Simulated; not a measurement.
Geometry relaxation of Th2HN3 (part 1 of 2)

- system: Th2HN3 (P3m1, 6 atoms in the cell)
- method: DFT PBE, scalar-relativistic, plane waves, PAW, no spin polarisation

The structure derives from a Materials Project entry. Figures and captions count atoms from 1; the log counts them from 0 in places.

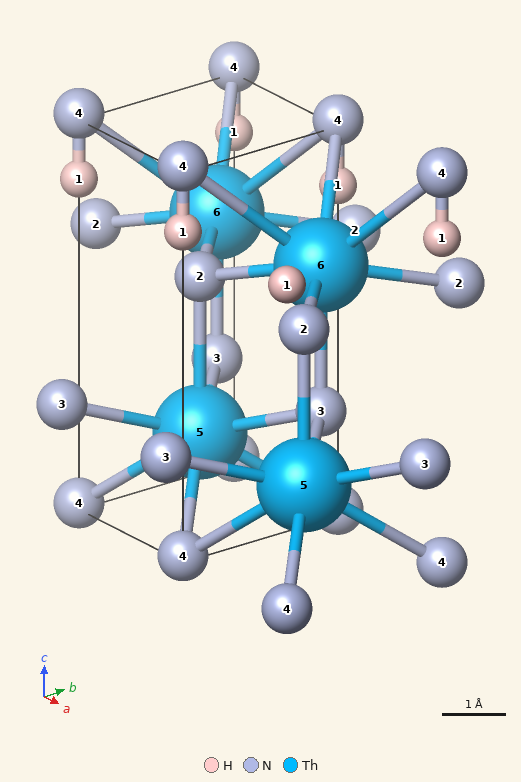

**Figure 1.** The starting structure (ball-and-stick view of the cell of the calculation, repeated 2 × 1 × 1, seen slightly off an axis; bonded neighbours outside the cell are drawn too; atoms are numbered from 1 in the order of the input).

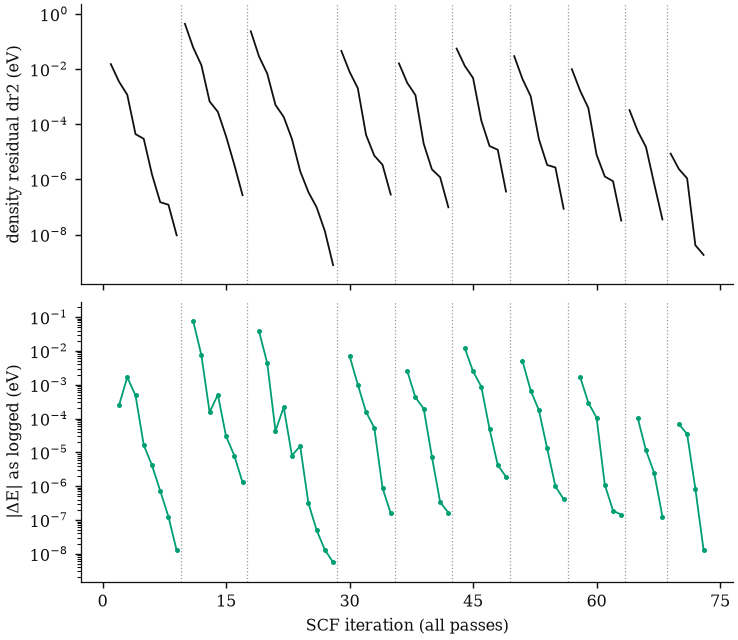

**Figure 2.** Convergence of the self-consistent field: density residual dr2 and size of the energy change against the SCF iteration. The dotted lines part the SCF passes of the relaxation: geometry steps, rejected trials and re-solves on a re-selected basis. The 10 passes take 5 to 11 iterations each, 73 in all.

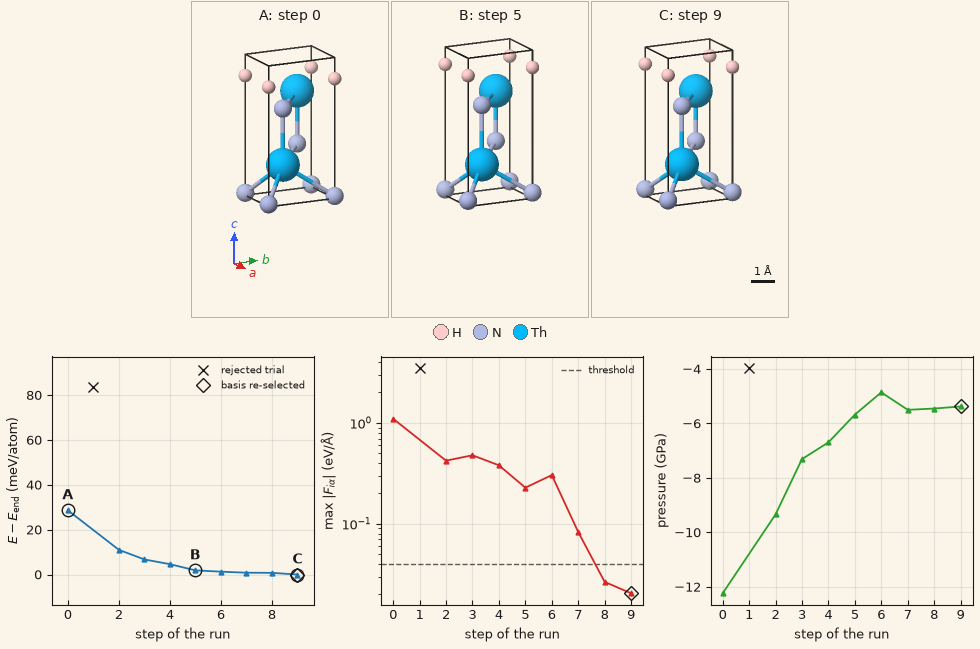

**Figure 3.** Frames of the relaxation (ball-and-stick view of the cell of the calculation, seen slightly off an axis) above the curves, on which the letters mark them (the first geometry is step 0 here and step 1 in the log).

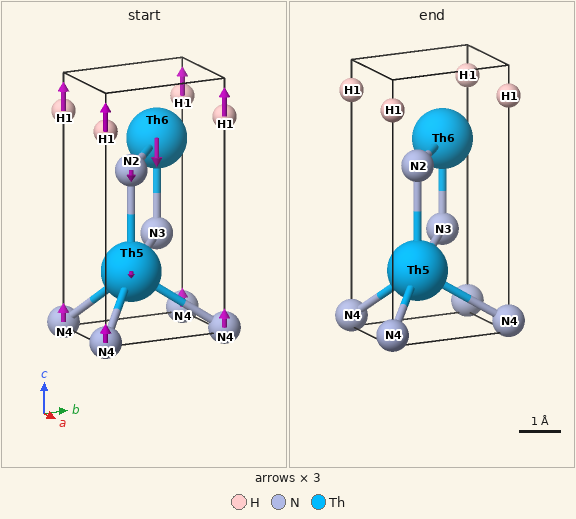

**Figure 4.** Before (left) and after (right) the relaxation, at one scale (ball-and-stick view of the cell of the calculation, seen slightly off an axis). The pink arrows give the displacements (without the part carried along by the change of the cell), magnified 3 times. The largest moves relative to the cell, 0.25 Å, are those of H1 and Th6. Largest moves by element: Th 0.25 Å, H 0.24 Å, N 0.16 Å. The drawn cell changes at constant volume: a = b 4.142 → 4.041 Å (−2.4 %), c 6.347 → 6.669 Å (+5.1 %). Distances before and after: N4–Th6 3.011 → 3.295 Å, N4–Th5 2.812 → 2.688 Å, N3–Th6 2.376 → 2.253 Å, N2–Th5 2.531 → 2.620 Å. Among the angles that change: Th5–N2–Th6 102.0° → 99.4°, Th5–N3–Th6 105.5° → 107.9°, Th5–N3–Th5 113.2° → 111.0°. The space group stays P3m1 (No. 156). The energy falls by 27.9 meV per atom in 8 geometry steps. The largest force component goes from 1.1 to 0.02 eV/Å. The pressure goes from −12.24 to −5.38 GPa. The line search rejected the trial step at point 1 (counted from 0) and went back. A last SCF at the same geometry on a re-selected plane-wave basis shifts the energy by −0.7 meV per atom. (Atoms are counted from 1 in the order of the input.)

The input that produced these results follows, with the program's output.

### Input
```yaml
crystal:
  lattice:
    - [4.1420187056, 0.0, 0.0]
    - [-2.0710093528, 3.587093422, 0.0]
    - [0.0, 0.0, 6.3465516598]
  atoms:
    - { symbol: H, position: [0.0, 0.0, 0.849288] }
    - { symbol: "N", position: [0.6666666667, 0.3333333333, 0.649177] }
    - { symbol: "N", position: [0.3333333333, 0.6666666667, 0.354711] }
    - { symbol: "N", position: [0.0, 0.0, 0.017322] }
    - { symbol: Th, position: [0.6666666667, 0.3333333333, 0.250371] }
    - { symbol: Th, position: [0.3333333333, 0.6666666667, 0.729141] }
basis:
  ecutwfc: 420
  ecutrho_ratio: 4
kpoints:
  mp_grid: { grid: [6, 6, 4] }
hamiltonian:
  xc: pbe
scf:
  occupations: { method: gaussian, width: 0.05 }
output:
  forces: true
  stress: true
  eigenvalues: true
relax:
  f_tol: 0.04
  max_steps: 40
  cell: { stress_tol: 0.4, fix: [volume] }
```

Run as:
```bash
dft run input.yaml --threads 8 --pin off --max-ram 12288MiB --backend cpu --events-out ev --progress --plain --runs-dir out
```

### Output
```
Engine: dft, aarch64-unknown-linux-gnu
Pseudopotentials: kind: paw
Pseudopotential: H, paw, valence charge 1, recommended cutoff 420 eV (normal), H.paw
Pseudopotential: N, paw, valence charge 5, recommended cutoff 420 eV (normal), N.paw
Pseudopotential: Th, paw, valence charge 12, recommended cutoff 420 eV (normal), Th.paw
Functional definition: PBE
  parameter kappa = 0.804
  parameter beta = 0.06672455060314922
  exchange = pbe_x(kappa = kappa, mu = beta*pi^2/3)
  correlation = pbe_c(beta = beta)
Crystal: 6 atoms, lattice volume = 94.296 Å³
Basis set: ecut = 420 eV, 1785 PW (Γ), exchange–correlation on 60×60×90 points (8 copies of the dense FFT grid, shifted against one another)
Bands: 26, of which v1, the nominal top of the filled ones, is band 20 counted from 1 (19 counted from 0)
Symmetry: 6 space group operations
Space group: P3m1 (ITA 156), of the structure as read, at distance tolerance 4.6e-5 Å
k-points: 24 of 144 (time reversal used)
Non-local potential: H, projectors of the file, l = 0: 2, l = 1: 1
Non-local potential: N, projectors of the file, l = 0: 2, l = 1: 2, l = 2: 1
Non-local potential: Th, projectors of the file, l = 0: 3, l = 1: 2, l = 2: 2, l = 3: 3
PAW form: soft (Blöchl's): semilocal exchange-correlation on the pseudo side does not see the compensation charge
PAW one-centre angular grid: H, 110 points (default); XC on 64 Gauss nodes
PAW one-centre angular grid: N, 110 points (default); XC on 64 Gauss nodes
PAW one-centre angular grid: Th, 590 points (default); XC on 64 Gauss nodes
Initial density: superposition of atomic densities (neutral atoms: chi_scale 0, normalization atom), corrected by the library's trained network
Initial wavefunctions: pseudopotential atomic-orbital guess
Functional: x = pbe(κ = 0.804, μ = 0.2195149727645171), c = pbe(β = 0.06672455060314922)
SCF iter   1: F=—  HF=-27642.576544 eV  |F-HF|=—  |Δ(HF+E_count)|=         —  Δρ=4.97e-3  dr2=1.52e-2  ethr=1.77e-3  ⟨swp⟩=5.4  Hψ=2867  notcnv=0
preconditioner: auto → Resta (q_TF=auto, 2.365 Å⁻¹)  ε∞=4.9  [insulator: Δε(μ)=1.422 eV  Ē_g=11.599 eV  σ=0.050 eV  W_gap=1.00  n_scr=22 (ndim 8)  ℏωp=22.9 eV  f_vac=0.003  D(μ)=0.00/eV (n_scr^D=0)  ε∞_Penn≈4.9]
SCF iter   2: F=—  HF=-27642.576793 eV  |F-HF|=—  |Δ(HF+E_count)|=   2.49e-4  Δρ=2.82e-3  dr2=3.49e-3  ethr=3.79e-5  ⟨swp⟩=2.8  Hψ=1298  notcnv=0  defer=17
SCF iter   3: F=—  HF=-27642.578457 eV  |F-HF|=—  |Δ(HF+E_count)|=   1.66e-3  Δρ=1.27e-3  dr2=1.17e-3  ethr=8.71e-6  ⟨swp⟩=2.0  Hψ=806  notcnv=0  defer=17
SCF iter   4: F=—  HF=-27642.578940 eV  |F-HF|=—  |Δ(HF+E_count)|=   4.84e-4  Δρ=2.08e-4  dr2=4.40e-5  ethr=2.92e-6  ⟨swp⟩=2.1  Hψ=814  notcnv=0  defer=17
SCF iter   5: F=—  HF=-27642.578957 eV  |F-HF|=—  |Δ(HF+E_count)|=   1.64e-5  Δρ=1.67e-4  dr2=2.97e-5  ethr=1.10e-7  ⟨swp⟩=2.2  Hψ=970  notcnv=0  defer=17
SCF iter   6: F=—  HF=-27642.578952 eV  |F-HF|=—  |Δ(HF+E_count)|=   4.14e-6  Δρ=3.88e-5  dr2=1.52e-6  ethr=7.42e-8  ⟨swp⟩=2.0  Hψ=868  notcnv=0  defer=17
SCF iter   7: F=—  HF=-27642.578953 eV  |F-HF|=—  |Δ(HF+E_count)|=   7.29e-7  Δρ=1.11e-5  dr2=1.50e-7  ethr=3.80e-9  ⟨swp⟩=2.0  Hψ=797  notcnv=0  defer=17
SCF iter   8: F=—  HF=-27642.578953 eV  |F-HF|=—  |Δ(HF+E_count)|=   1.25e-7  Δρ=1.01e-5  dr2=1.21e-7  ethr=2.50e-10  ⟨swp⟩=13.6  Hψ=3235  notcnv=0
SCF iter   9: F=-27642.578953 eV  HF=-27642.578953 eV  |F-HF|=5.09e-10  |Δ(HF+E_count)|=   1.25e-8  Δρ=3.02e-6  dr2=9.42e-9  ethr=2.50e-10  ⟨swp⟩=5.0  Hψ=1998  notcnv=0
SCF 1 converged in 9 iterations: F = -27642.578953 eV  dr2 = 9.42e-9
  greatest PAW one-centre occupation: 0.979 electrons in one spin orbital (limit 2), on the Th atom at site 4 (counted from 0), in its partial waves of l = 0
relax step   1: F+E_penalty+E_count = -27642.57895331 eV  Δ(F+E_penalty+E_count) = +0.000e0 eV  max|allowed force component| = 1.098e0 eV/Å  Δτ_max = 0.0000 Å  P = -12.236 GPa  Ω = 94.296 Å³  fix = [volume]  reactions: volume -12.236 GPa  (9 SCF iters, dr2 threshold 1.00e-7 eV, accepted)
Basis set: ecut = 420 eV, 1797 PW (Γ), exchange–correlation on 60×60×90 points (8 copies of the dense FFT grid, shifted against one another)
Initial density: handed on by an earlier stage of this run
Initial wavefunctions: those handed on with the density
iter 1 solved again at ethr=1.09e-3 eV; its pass at ethr=3.10e-3 eV (dr2=4.37e-1 eV) is discarded
SCF iter   1: F=—  HF=-27642.331801 eV  |F-HF|=—  |Δ(HF+E_count)|=         —  Δρ=2.04e-2  dr2=4.40e-1  ethr=1.09e-3  ⟨swp⟩=1.0  Hψ=4888  notcnv=0
preconditioner: auto → Resta (q_TF=auto, 2.365 Å⁻¹)  ε∞=4.8  [insulator: Δε(μ)=0.731 eV  Ē_g=11.700 eV  σ=0.050 eV  W_gap=1.00  n_scr=22 (ndim 8)  ℏωp=22.9 eV  f_vac=0.000  D(μ)=0.00/eV (n_scr^D=0)  ε∞_Penn≈4.8]
SCF iter   2: F=—  HF=-27642.254744 eV  |F-HF|=—  |Δ(HF+E_count)|=   7.71e-2  Δρ=8.66e-3  dr2=6.13e-2  ethr=1.09e-3  ⟨swp⟩=2.4  Hψ=1044  notcnv=0
SCF iter   3: F=—  HF=-27642.247271 eV  |F-HF|=—  |Δ(HF+E_count)|=   7.47e-3  Δρ=4.18e-3  dr2=1.39e-2  ethr=1.53e-4  ⟨swp⟩=2.7  Hψ=1142  notcnv=0  defer=39
SCF iter   4: F=—  HF=-27642.247424 eV  |F-HF|=—  |Δ(HF+E_count)|=   1.53e-4  Δρ=8.96e-4  dr2=6.72e-4  ethr=3.46e-5  ⟨swp⟩=2.1  Hψ=909  notcnv=0  defer=39
SCF iter   5: F=—  HF=-27642.247934 eV  |F-HF|=—  |Δ(HF+E_count)|=   5.10e-4  Δρ=4.79e-4  dr2=2.83e-4  ethr=1.68e-6  ⟨swp⟩=2.0  Hψ=937  notcnv=0  defer=39
SCF iter   6: F=—  HF=-27642.247905 eV  |F-HF|=—  |Δ(HF+E_count)|=   2.96e-5  Δρ=1.59e-4  dr2=3.65e-5  ethr=7.06e-7  ⟨swp⟩=2.0  Hψ=909  notcnv=0  defer=39
SCF iter   7: F=—  HF=-27642.247913 eV  |F-HF|=—  |Δ(HF+E_count)|=   8.05e-6  Δρ=4.04e-5  dr2=3.41e-6  ethr=9.13e-8  ⟨swp⟩=2.0  Hψ=802  notcnv=0  defer=39
SCF iter   8: F=-27642.247914 eV  HF=-27642.247914 eV  |F-HF|=3.78e-8  |Δ(HF+E_count)|=   1.29e-6  Δρ=1.61e-5  dr2=2.69e-7  ethr=1.50e-9  ⟨swp⟩=15.2  Hψ=3626  notcnv=0
SCF 2 converged in 8 iterations: F = -27642.247914 eV  dr2 = 2.69e-7
relax step   2: F+E_penalty+E_count = -27642.24791400 eV  Δ(F+E_penalty+E_count) = +3.310e-1 eV  max|allowed force component| = 3.515e0 eV/Å  Δτ_max = 0.1947 Å  P = -3.956 GPa  Ω = 94.296 Å³  energy of the carried Pulay correction = +1.236e-16 eV  fix = [volume]  (8 SCF iters, dr2 threshold 6.00e-7 eV, rejected (line search))
iter 1 solved again at ethr=5.79e-4 eV; its pass at ethr=3.10e-3 eV (dr2=2.32e-1 eV) is discarded
SCF iter   1: F=—  HF=-27642.727152 eV  |F-HF|=—  |Δ(HF+E_count)|=         —  Δρ=1.51e-2  dr2=2.36e-1  ethr=5.79e-4  ⟨swp⟩=1.1  Hψ=4808  notcnv=0
preconditioner: auto → Resta (q_TF=auto, 2.365 Å⁻¹)  ε∞=4.9  [insulator: Δε(μ)=1.191 eV  Ē_g=11.602 eV  σ=0.050 eV  W_gap=1.00  n_scr=22 (ndim 8)  ℏωp=22.9 eV  f_vac=0.003  D(μ)=0.00/eV (n_scr^D=0)  ε∞_Penn≈4.9]
SCF iter   2: F=—  HF=-27642.688916 eV  |F-HF|=—  |Δ(HF+E_count)|=   3.82e-2  Δρ=6.52e-3  dr2=2.89e-2  ethr=5.79e-4  ⟨swp⟩=2.7  Hψ=1052  notcnv=0
SCF iter   3: F=—  HF=-27642.684588 eV  |F-HF|=—  |Δ(HF+E_count)|=   4.33e-3  Δρ=3.24e-3  dr2=6.88e-3  ethr=7.22e-5  ⟨swp⟩=2.7  Hψ=1172  notcnv=0  defer=46
SCF iter   4: F=—  HF=-27642.684545 eV  |F-HF|=—  |Δ(HF+E_count)|=   4.29e-5  Δρ=6.58e-4  dr2=5.03e-4  ethr=1.72e-5  ⟨swp⟩=2.1  Hψ=874  notcnv=0  defer=46
SCF iter   5: F=—  HF=-27642.684761 eV  |F-HF|=—  |Δ(HF+E_count)|=   2.16e-4  Δρ=3.85e-4  dr2=1.85e-4  ethr=1.26e-6  ⟨swp⟩=2.0  Hψ=859  notcnv=0  defer=46
SCF iter   6: F=—  HF=-27642.684753 eV  |F-HF|=—  |Δ(HF+E_count)|=   8.04e-6  Δρ=1.43e-4  dr2=2.93e-5  ethr=4.62e-7  ⟨swp⟩=2.0  Hψ=861  notcnv=0  defer=46
SCF iter   7: F=—  HF=-27642.684768 eV  |F-HF|=—  |Δ(HF+E_count)|=   1.53e-5  Δρ=3.63e-5  dr2=1.99e-6  ethr=7.32e-8  ⟨swp⟩=2.0  Hψ=792  notcnv=0  defer=46
SCF iter   8: F=—  HF=-27642.684768 eV  |F-HF|=—  |Δ(HF+E_count)|=   3.12e-7  Δρ=1.73e-5  dr2=3.48e-7  ethr=4.98e-9  ⟨swp⟩=2.2  Hψ=989  notcnv=0  defer=46
SCF iter   9: F=—  HF=-27642.684768 eV  |F-HF|=—  |Δ(HF+E_count)|=   5.00e-8  Δρ=9.65e-6  dr2=9.73e-8  ethr=8.71e-10  ⟨swp⟩=2.0  Hψ=866  notcnv=0  defer=46
SCF iter  10: F=—  HF=-27642.684768 eV  |F-HF|=—  |Δ(HF+E_count)|=   1.30e-8  Δρ=3.14e-6  dr2=1.34e-8  ethr=2.43e-10  ⟨swp⟩=2.0  Hψ=841  notcnv=0  defer=46
SCF iter  11: F=-27642.684768 eV  HF=-27642.684768 eV  |F-HF|=9.82e-11  |Δ(HF+E_count)|=   5.61e-9  Δρ=8.43e-7  dr2=7.81e-10  ethr=9.60e-12  ⟨swp⟩=13.8  Hψ=3396  notcnv=0
SCF 3 converged in 11 iterations: F = -27642.684768 eV  dr2 = 7.81e-10
  greatest PAW one-centre occupation: 0.979 electrons in one spin orbital (limit 2), on the Th atom at site 5 (counted from 0), in its partial waves of l = 0
relax step   3: F+E_penalty+E_count = -27642.68476777 eV  Δ(F+E_penalty+E_count) = -1.058e-1 eV  max|allowed force component| = 4.223e-1 eV/Å  Δτ_max = 0.0855 Å  P = -9.340 GPa  Ω = 94.296 Å³  energy of the carried Pulay correction = +1.236e-16 eV  fix = [volume]  reactions: volume -9.340 GPa  (11 SCF iters, accepted)
Basis set: ecut = 420 eV, 1809 PW (Γ), exchange–correlation on 60×60×90 points (8 copies of the dense FFT grid, shifted against one another)
iter 1 solved again at ethr=1.05e-4 eV; its pass at ethr=3.10e-3 eV (dr2=4.21e-2 eV) is discarded
SCF iter   1: F=—  HF=-27642.718694 eV  |F-HF|=—  |Δ(HF+E_count)|=         —  Δρ=7.51e-3  dr2=4.57e-2  ethr=1.05e-4  ⟨swp⟩=2.3  Hψ=4722  notcnv=0
preconditioner: auto → Resta (q_TF=auto, 2.365 Å⁻¹)  ε∞=4.9  [insulator: Δε(μ)=1.292 eV  Ē_g=11.689 eV  σ=0.050 eV  W_gap=1.00  n_scr=22 (ndim 8)  ℏωp=22.9 eV  f_vac=0.000  D(μ)=0.00/eV (n_scr^D=0)  ε∞_Penn≈4.9]
SCF iter   2: F=—  HF=-27642.711610 eV  |F-HF|=—  |Δ(HF+E_count)|=   7.08e-3  Δρ=3.65e-3  dr2=8.01e-3  ethr=1.05e-4  ⟨swp⟩=2.0  Hψ=941  notcnv=0
SCF iter   3: F=—  HF=-27642.710599 eV  |F-HF|=—  |Δ(HF+E_count)|=   1.01e-3  Δρ=1.68e-3  dr2=2.03e-3  ethr=2.00e-5  ⟨swp⟩=2.5  Hψ=996  notcnv=0
SCF iter   4: F=—  HF=-27642.710443 eV  |F-HF|=—  |Δ(HF+E_count)|=   1.56e-4  Δρ=2.46e-4  dr2=4.13e-5  ethr=5.08e-6  ⟨swp⟩=2.0  Hψ=915  notcnv=0
SCF iter   5: F=—  HF=-27642.710496 eV  |F-HF|=—  |Δ(HF+E_count)|=   5.35e-5  Δρ=8.34e-5  dr2=7.33e-6  ethr=1.03e-7  ⟨swp⟩=2.0  Hψ=1051  notcnv=0
SCF iter   6: F=—  HF=-27642.710497 eV  |F-HF|=—  |Δ(HF+E_count)|=   8.84e-7  Δρ=5.41e-5  dr2=3.39e-6  ethr=1.83e-8  ⟨swp⟩=2.0  Hψ=912  notcnv=0
SCF iter   7: F=-27642.710497 eV  HF=-27642.710497 eV  |F-HF|=4.29e-8  |Δ(HF+E_count)|=   1.57e-7  Δρ=1.48e-5  dr2=2.83e-7  ethr=1.50e-9  ⟨swp⟩=7.3  Hψ=3296  notcnv=0
SCF 4 converged in 7 iterations: F = -27642.710497 eV  dr2 = 2.83e-7
relax step   4: F+E_penalty+E_count = -27642.71049698 eV  Δ(F+E_penalty+E_count) = -2.573e-2 eV  max|allowed force component| = 4.780e-1 eV/Å  Δτ_max = 0.0573 Å  P = -7.309 GPa  Ω = 94.296 Å³  energy of the carried Pulay correction = +9.273e-16 eV  fix = [volume]  reactions: volume -7.309 GPa  (7 SCF iters, dr2 threshold 6.00e-7 eV, accepted)
Basis set: ecut = 420 eV, 1811 PW (Γ), exchange–correlation on 60×60×90 points (8 copies of the dense FFT grid, shifted against one another)
iter 1 solved again at ethr=3.75e-5 eV; its pass at ethr=3.10e-3 eV (dr2=1.50e-2 eV) is discarded
SCF iter   1: F=—  HF=-27642.726308 eV  |F-HF|=—  |Δ(HF+E_count)|=         —  Δρ=5.15e-3  dr2=1.61e-2  ethr=3.75e-5  ⟨swp⟩=1.5  Hψ=4449  notcnv=0
preconditioner: auto → Resta (q_TF=auto, 2.365 Å⁻¹)  ε∞=4.9  [insulator: Δε(μ)=1.211 eV  Ē_g=11.663 eV  σ=0.050 eV  W_gap=1.00  n_scr=22 (ndim 8)  ℏωp=22.9 eV  f_vac=0.000  D(μ)=0.00/eV (n_scr^D=0)  ε∞_Penn≈4.9]
SCF iter   2: F=—  HF=-27642.723727 eV  |F-HF|=—  |Δ(HF+E_count)|=   2.58e-3  Δρ=2.56e-3  dr2=3.20e-3  ethr=3.75e-5  ⟨swp⟩=2.0  Hψ=865  notcnv=0
SCF iter   3: F=—  HF=-27642.723307 eV  |F-HF|=—  |Δ(HF+E_count)|=   4.20e-4  Δρ=1.06e-3  dr2=1.14e-3  ethr=8.01e-6  ⟨swp⟩=2.0  Hψ=872  notcnv=0
SCF iter   4: F=—  HF=-27642.723111 eV  |F-HF|=—  |Δ(HF+E_count)|=   1.97e-4  Δρ=1.73e-4  dr2=1.99e-5  ethr=2.85e-6  ⟨swp⟩=2.0  Hψ=910  notcnv=0
SCF iter   5: F=—  HF=-27642.723118 eV  |F-HF|=—  |Δ(HF+E_count)|=   7.43e-6  Δρ=5.09e-5  dr2=2.32e-6  ethr=4.98e-8  ⟨swp⟩=2.8  Hψ=1127  notcnv=0
SCF iter   6: F=—  HF=-27642.723118 eV  |F-HF|=—  |Δ(HF+E_count)|=   3.37e-7  Δρ=3.25e-5  dr2=1.20e-6  ethr=1.50e-9  ⟨swp⟩=11.5  Hψ=3445  notcnv=0
SCF iter   7: F=-27642.723118 eV  HF=-27642.723118 eV  |F-HF|=2.33e-8  |Δ(HF+E_count)|=   1.64e-7  Δρ=9.30e-6  dr2=9.75e-8  ethr=1.50e-9  ⟨swp⟩=3.0  Hψ=2216  notcnv=0
SCF 5 converged in 7 iterations: F = -27642.723118 eV  dr2 = 9.75e-8
relax step   5: F+E_penalty+E_count = -27642.72311823 eV  Δ(F+E_penalty+E_count) = -1.262e-2 eV  max|allowed force component| = 3.798e-1 eV/Å  Δτ_max = 0.0381 Å  P = -6.694 GPa  Ω = 94.296 Å³  energy of the carried Pulay correction = +2.473e-15 eV  fix = [volume]  reactions: volume -6.694 GPa  (7 SCF iters, dr2 threshold 6.00e-7 eV, accepted)
iter 1 solved again at ethr=1.33e-4 eV; its pass at ethr=3.10e-3 eV (dr2=5.32e-2 eV) is discarded
```

Time and hardware: the PBE fixed-volume relaxation behind this (6 atoms in its input) took 12 s (wall time) on 8 threads of Arm Neoverse V1, with a peak memory of 0.51 GiB. The host was shared, and the program was a development build.
